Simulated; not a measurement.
# Hf_Si in SiO2 (P3_121), charge 0, part 2 of 2

One charge state (0) of a substitutional impurity in SiO2 (P3_121), run in a cell of 72 host atoms with 1 Si taken out and 1 Hf put in.

Plane-wave PAW DFT, r2SCAN; relaxation and single points of a defect supercell.

So far: Set-up; Relaxation, r2SCAN.

**3. Single point**

Level of this step: plane-wave PAW DFT, r2SCAN; single point of a neutral defect supercell on the structure relaxed with r2SCAN; PAW set soft_1.

The relaxed structure is kept and the sampling changed to a 2×2×2 shifted mesh. This run also reports how far each state near the gap is spread.

The sampling is now a 2×2×2 shifted mesh.

Contents of q0.point/input.yaml:

```yaml
crystal:
  checkpoint: "../q0.relax.run"
  host: checkpoint
basis:
  ecutwfc: 500
  xc_grid: 2
hamiltonian:
  xc: r2scan
  pseudopotentials: { kind: paw, paw: { folder: soft_1 } }
kpoints:
  mp_grid: { grid: [2, 2, 2], shift: [0.5, 0.5, 0.5] }
scf:
  occupations: { method: fermi_dirac, width: 0.01 }
  max_iter: 80
output:
  forces: true
  eigenvalues: true
  charged_corrections:
    epsilon: [2.49, 2.49, 2.52]
    static_epsilon: [4.64, 4.64, 4.86]
    defect_position: [0.265514, 0.265514, 0.5]
  eigenstates: { localisation: true }
  populations: true
  band_densities: [{ bands: [v1, v1] }, { bands: [c1, c1] }]
  write_density: true
  write_potential: true
  volumetric_format: npy
checkpoint:
  read: "../q0.relax.run"
  write: "../q0.point.run"
  compress: false
  write_wavefunctions: false
  write_every: 100000
```

Started as:

```console
$ dft run input.yaml --threads 4 --pin off --max-ram 15073MiB --backend cpu --events-out ev --progress --plain --runs-dir out
```

Numbers of over 12 decimals in the logs are rounded to 6 here.

What it wrote:

```text
[...]
crystal.checkpoint: the structure is that of <dir>, a `relax` run, at its step 6: its result, under r2scan at a charge of 0 e; 72 atoms read, 0 with a starting moment; crystal.structure_sha256 for this input is
[...]
Crystal: 72 atoms, lattice volume = 908.797 Å³
Basis set: ecut = 500 eV, 23025 PW (Γ), exchange–correlation on 144×144×160 points (8 copies of the dense FFT grid, shifted against one another)
Bands: 275, of which v1, the nominal top of the filled ones, is band 203 counted from 1 (202 counted from 0)
Symmetry: 1 space group operations
[...]
k-points: 4 of 8 (time reversal used)
[...]
Stability of the state it starts from, as read at its close in the unpolarized treatment: not read negative (Ritz values of 1 − χ₀K, real part plus size of imaginary part, from 0.98 to 1.4, by its mixing steps under no symmetry)
[...]
SCF iter   4: F=-57817.817262 eV  HF=-57817.817262 eV  |F-HF|=8.02e-9  |Δ(HF+E_count)|=   2.08e-8  Δρ=2.04e-6  dr2=3.77e-8  dr2_τ=2.13e-9  ethr=2.46e-11  ⟨swp⟩=11.0  Hψ=8659  notcnv=0
SCF 1 converged in 4 iterations: F = -57817.817262 eV  dr2 = 3.77e-8
[...]
SCF converged after 4 iterations
Free energy (F): -57817.817262 eV
[...]
Internal energy: -57817.817262 eV  (E = F + TS)
E sigma→0 (E₀):  -57817.817262 eV
Fermi energy:    5.814047 eV
[...]
--- Forces (eV/Å), atoms counted from 1 ---
  atom   1  Si     0.00125410    -0.00144236     0.00142503
  atom   2  Si    -0.00490114    -0.00557710    -0.01023982
  [... 1 atom left out ...]
  atom   4  O      0.00711478    -0.00503689     0.00801696
  [... 4 atoms left out ...]
  atom   9  O      0.00506402     0.00052354    -0.00213222
  atom  10  Hf    -0.00729403    -0.01782104    -0.00024383
  [... 1 atom left out ...]
  atom  12  Si     0.00199722    -0.00461396     0.00196350
  [... 1 atom left out ...]
  atom  14  O     -0.00418600     0.00289460     0.00610451
  [... 1 atom left out ...]
  atom  16  O     -0.00881593     0.00692679    -0.00927014
  [... 13 atoms left out ...]
  atom  30  Si     0.00107485     0.00168089     0.01055552
  [... 1 atom left out ...]
  atom  32  O     -0.00274623     0.00241202     0.00514111
  [... 5 atoms left out ...]
  atom  38  Si    -0.00130147    -0.00191617    -0.00903423
  [... 34 atoms left out ...]
  max |Σ_I F_I| component: 1.00e-3 eV/Å
--- Band table (eV) ---
[...]
[... further k-points left out ...]
--- Löwdin populations: 72 sites ---
  site symbol       q [e]
     0     Si      2.1979
     1     Si      2.2281
  [... 1 atom left out ...]
     3      O      6.7336
  [... 4 atoms left out ...]
     8      O      6.7339
     9     Hf     24.3780
  [... 1 atom left out ...]
    11     Si      2.2281
  [... 1 atom left out ...]
    13      O      6.7339
  [... 1 atom left out ...]
    15      O      6.7338
  [... 13 atoms left out ...]
    29     Si      2.2279
  [... 1 atom left out ...]
    31      O      6.7951
  [... 5 atoms left out ...]
    37     Si      2.2278
  [... 34 atoms left out ...]
  spilling = 0.012678 (of n_electrons = 406.000000)
--- Band densities, each state counted as filled ---
  window                                       electrons  max residual (eV)  cut levels
  bands: [v1, v1]                               2.000000            7.6e-10           0
  bands: [c1, c1]                               2.000000             7.5e-5           0
```

The job ended after 2 min (4 threads of Arm Neoverse V1, shared host; peak memory 5.7 GiB; 8.1 min of CPU time).

In the SCF lines HF is the Harris–Foulkes energy and dr2 the Hartree energy of the density residual, in eV; the loop may stop once dr2 is under the threshold and the program's other checks hold. Hψ counts applications of the Hamiltonian.

Under r2SCAN at a 2×2×2 shifted mesh the largest force component on this structure is 0.02 eV/Å.

States next to the filling edge at the first k-point, on the run's own zero (eigenstates.tsv). The participation number counts the atoms that a state is spread over, of 72; bands count from 0.

```tsv
spin	band	energy (eV)	occupation	participation	largest share on	share
both	197	2.208	2.00	35.6	O5	0.05
both	198	2.229	2.00	41.6	O4	0.05
both	199	2.257	2.00	38.9	O32	0.05
both	200	2.281	2.00	36.5	O63	0.07
both	201	2.299	2.00	36.0	O9	0.06
both	202	2.314	2.00	28.7	O9	0.09
both	203	9.701	0.00	39.8	Hf10	0.10
both	204	9.898	0.00	3.5	Hf10	0.51
both	205	9.962	0.00	2.7	Hf10	0.59
both	206	10.397	0.00	31.7	Hf10	0.12
both	207	10.423	0.00	27.8	Hf10	0.14
```

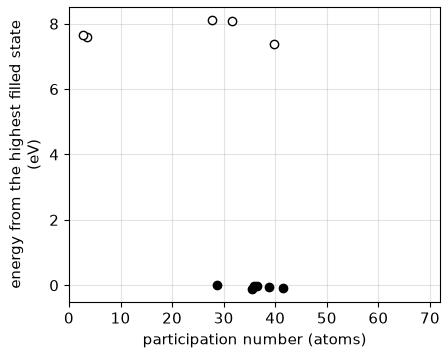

States next to the filling edge at the first k-point: energy against spread. Filled marks are occupied, open marks empty.

Under r2SCAN at the first k-point of a 2×2×2 shifted mesh, the highest filled state is spread over 29 of 72 atoms, and the lowest empty one, 7.39 eV above it, is spread over 40 of 72 atoms.

Valence electrons by atom (Löwdin), nearest atoms first, with the excess over far atoms of the same element, which can also hold differences between inequivalent host sites (the log counts sites from 0):

```tsv
atom	distance from the centre (Å)	electrons	excess
Hf10	0.18	24.378	-
O4	1.83	6.734	-0.057
O16	1.83	6.734	-0.057
O9	2.02	6.734	-0.057
O14	2.03	6.734	-0.057
Si2	3.15	2.228	0.028
Si12	3.15	2.228	0.028
Si38	3.29	2.228	0.028
```

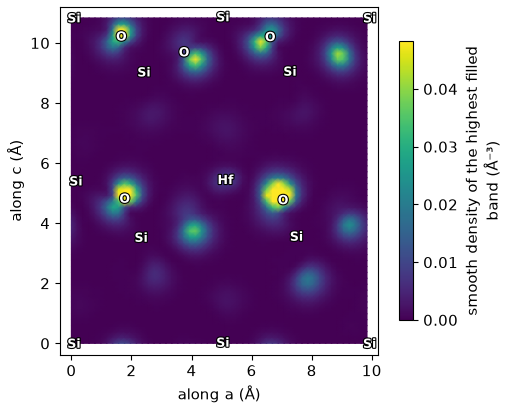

Smooth density of the highest filled band in the ac plane at fractional y = 0.266, through the centre, with atoms of Si and O and Hf within 0.45 Å of it.

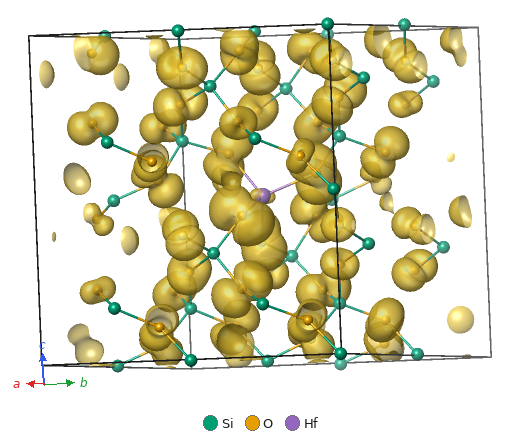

Surface of smooth density of the highest filled band = 0.0064 Å⁻³, which holds about 70 % of the integral of its size. Bonds to atoms that aren't drawn are left out.

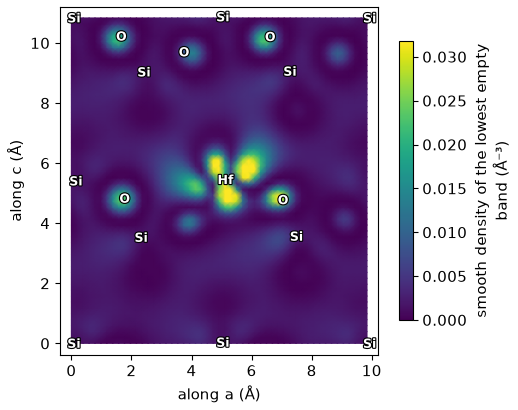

Smooth density of the lowest empty band in the ac plane at fractional y = 0.266, through the centre, with atoms of Si and O and Hf within 0.45 Å of it.

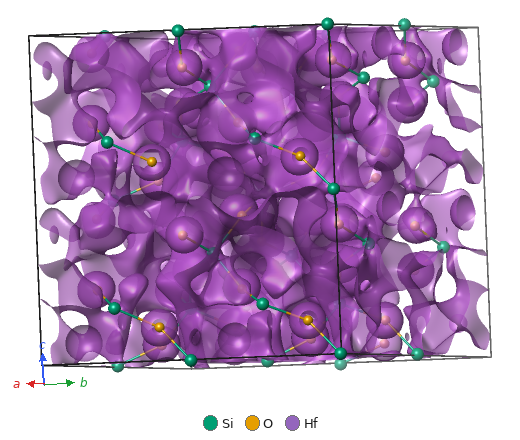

Surface of smooth density of the lowest empty band = 0.002 Å⁻³, which holds about 70 % of the integral of its size. Bonds to atoms that aren't drawn are left out.

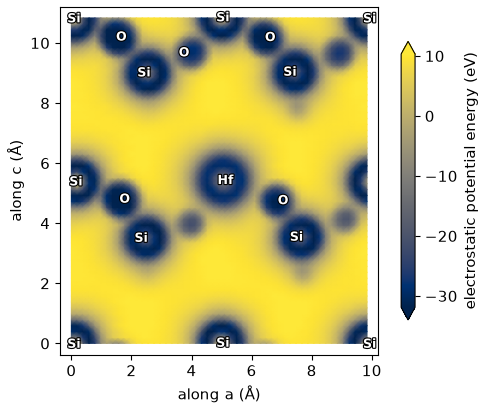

Electrostatic potential energy in the ac plane at fractional y = 0.266, through the centre, with atoms of Si and O and Hf within 0.45 Å of it. With pseudopotentials it is smooth inside the atoms' cores, unlike the true potential.

**4. Results**

| Quantity | Value |
| --- | --- |
| charge | 0 |
| total moment | none, the run has no spin polarisation |
| energy gained in the first finished relaxation of this state as set up | 13.69 eV, from the randomly displaced start |
| largest displacement from the ideal sites | 0.43 Å |
| neighbours of Hf10 | O 1.92, O 1.92, O 1.93, O 1.93, Si 3.24, Si 3.24, Si 3.24, Si 3.25 Å |
| move of Hf10 off its site | 0.18 Å |
| highest filled state at the first k-point | spread over 29 of 72 atoms |
| lowest empty state at the first k-point | 7.39 eV above it, spread over 40 of 72 atoms |

In words: At charge 0 the cell relaxes by 13.69 eV from its start (a figure that depends in part on that start) in its first finished relaxation; after the last one (r2SCAN) atoms stand up to 0.43 Å from the ideal sites; at the first k-point the highest filled state is spread over 29 of 72 atoms and the lowest empty one lies 7.39 eV above it. The energy fell by 13.688 eV from the randomly displaced start; against the sites as typed, O14 ends farthest off, by 0.43 Å, once the mean shift is taken out. Keep in mind: r2SCAN makes the gap too small and tends to spread out bound carriers; spin–orbit coupling, which can matter with heavy atoms, is left out.

[Logs are printed without paths, hosts, clocks, repeated set-up lines and the standing remarks that a program may print on its own settings, such as how far it seeks lower states.]

[Hosts, paths, dates, database ids (printed as entryN), source tags and the programs' standing remarks are cut or masked in the printed files.]

[A defect's name tells the site on which it was built; relaxed atoms can leave that site.]

[For some hosts the program warned that the k-mesh of the response run may be too coarse for force constants and the static dielectric constant; such warnings are not shown here.]
